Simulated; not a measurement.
# The crystal structure of Ba₂YOsO₆

Ba₂YOsO₆, cubic, space group Fm3̄m (No. 225); a = 8.230 Å. Cell and atoms were relaxed with LDA.

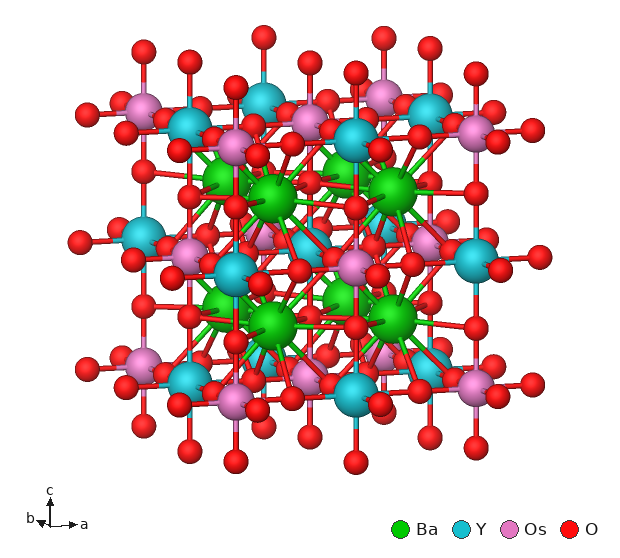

Atoms beyond the cell are drawn where they complete the neighbours of those inside.

**How many O atoms surround each Ba, and how are they arranged?** Twelve O, at the corners of a cuboctahedron, 2.91 Å away.

**How many O atoms surround each Y, and how are they arranged?** Six O, at the corners of a regular octahedron, 2.18 Å away.

**By how many O atoms is Os surrounded, and in which shape?** Six O, at the corners of a regular octahedron, 1.93 Å away.

**And seen from O: to which atoms is it bound?** To four Ba, one Os and one Y.

Measured cost: 3.8 min on 4 threads of Arm Neoverse N1, shared host (cell relaxation, LDA, spin-polarised, Ba2YOsO6, 10 atoms, k-mesh 10×10×10, cutoff 420 eV).
